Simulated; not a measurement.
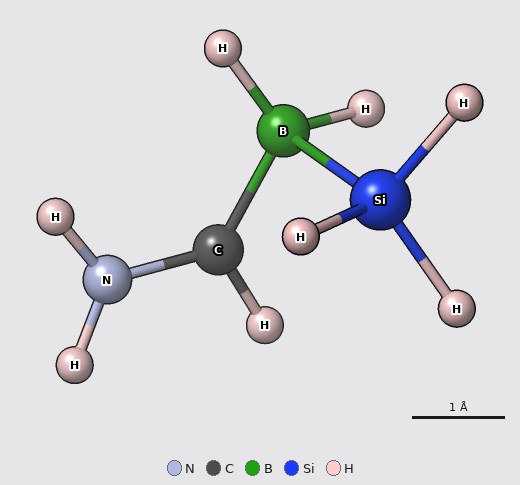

Fig. 1: The structure (ball-and-stick view, seen at a tilt).

**CH8BNSi: single-point calculation**

- system: CH8BNSi
- method: RKS B97M-V/def2-TZVPP

The geometry comes from this level: PBE0-D4/def2-TZVP.

**The input**
```yaml
crystal:
  periodic: [false, false, false]
  atoms:
    - {symbol: N, position_ang: [-1.920194, 0.098316, 0.187514]}
    - {symbol: C, position_ang: [-0.791750, 0.709438, -0.125763]}
    - {symbol: B, position_ang: [0.478369, 0.726490, 0.689743]}
    - {symbol: Si, position_ang: [1.351756, -0.775008, -0.411457]}
    - {symbol: H, position_ang: [-2.006770, -0.351698, 1.085079]}
    - {symbol: H, position_ang: [-2.675257, -0.020493, -0.466039]}
    - {symbol: H, position_ang: [1.233543, 1.633154, 0.434263]}
    - {symbol: H, position_ang: [-0.824559, 1.163767, -1.117507]}
    - {symbol: H, position_ang: [0.408226, 0.301086, 1.819511]}
    - {symbol: H, position_ang: [2.733936, -0.976509, 0.105561]}
    - {symbol: H, position_ang: [0.626066, -2.076576, -0.293942]}
    - {symbol: H, position_ang: [1.463635, -0.487066, -1.872864]}
basis:
  gaussian: {orbitals: def2-TZVPP}
hamiltonian: {xc: {name: B97M-V}}
output: {orbitals: {seedname: orbitals}}
```

Run as:
```bash
dft run in.yaml --threads 2 --pin off --events-out ev --progress --plain --max-ram 4352MiB
```

**What the program printed**
```
Functional definition: B97M-V
  name "B97M-V"
  cite "Mardirossian & Head-Gordon, J. Chem. Phys. 142, 074111 (2015) doi:10.1063/1.4907719"
  cite "Becke, J. Chem. Phys. 107, 8554 (1997) doi:10.1063/1.475007"
  cite "Vydrov & Van Voorhis, J. Chem. Phys. 133, 244103 (2010) doi:10.1063/1.3521275"
  # Of w^i u^j: cxij and so on, Table III.
  parameter cx00 = 1.000
  parameter cx01 = 1.308
  parameter cx02 = 1.901
  parameter cx10 = 0.416
  parameter cx11 = 3.070
  parameter css00 = 1.000
  parameter css02 = -1.855
  parameter css10 = -5.668
  parameter css32 = -20.497
  parameter css42 = -20.364
  parameter cos00 = 1.000
  parameter cos01 = 1.573
  parameter cos03 = -6.298
  parameter cos10 = 2.535
  parameter cos32 = -6.427
  parameter b = 6.0
  parameter c = 0.01
  gx(w, u) = cx00 + cx01*u + cx02*u^2 + (cx10 + cx11*u)*w
  gss(w, u) = css00 + css02*u^2 + css10*w + (css32*w^3 + css42*w^4)*u^2
  gos(w, u) = cos00 + cos01*u + cos03*u^3 + cos10*w + cos32*w^3*u^2
  exchange = spin_sum(e_x_unif_s*gx(b97_w, b97_u_x))
  correlation = spin_sum(e_c_pw_mod_same_spin*gss(b97_w, b97_u_same))
      + integral(e_c_pw_mod_opposite_spin*gos(b97_w_opposite, b97_u_opposite)) + vv10(b, c)
1264 factors; their error is unknown
mean field evaluation 1: about -11202.4772 eV, gradient 5.5e1 eV
mean field evaluation 2: about -11195.1779 eV, gradient 7.5e1 eV
mean field evaluation 4: about -11210.1240 eV, gradient 7.7e0 eV
mean field evaluation 8: about -11210.3226 eV, gradient 3.1e-1 eV
mean field evaluation 16: about -11210.2940 eV, gradient 1.6e-3 eV
mean field -11210.29396004 eV, -411.9707044213 hartree, gradient 2.8e-5 eV, S^2 0.000000; 0 other end points of the search recorded, 0 dependent functions left out
reference -11210.29403163 eV, -411.9707070521 hartree; 20, 20 occupied and 227, 227 virtual orbitals, 1264 factors
Total energy: -11210.29403163 eV, -411.9707070521 hartree
```

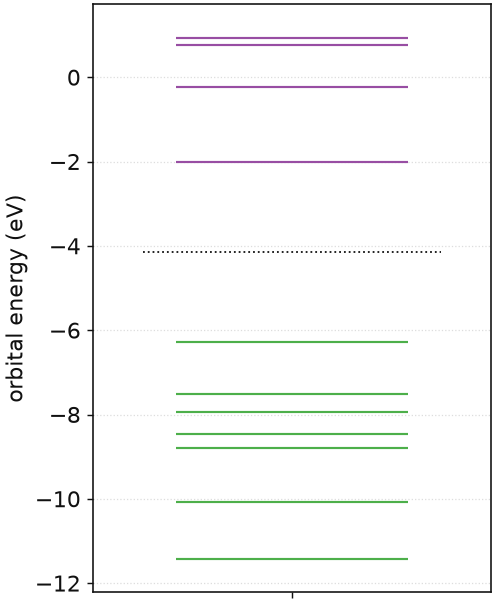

Fig. 2: Orbital energies near the frontier; the dotted line parts filled from empty levels, and levels within 0.02 eV of each other stand side by side. Highest filled −6.26 eV, lowest empty −2.01 eV, 4.25 eV apart.

**Summary**

- outcome: converged
- total energy: −11210.2940 eV
- SCF solution under orbital rotations: stable
- HOMO: −6.26 eV
- LUMO: −2.01 eV
- hardware: 2 threads of Arm Neoverse V1, 23 GiB of memory available, shared host
- wall time: 18 s (CPU time 34 s)
- peak memory: 0.37 GiB
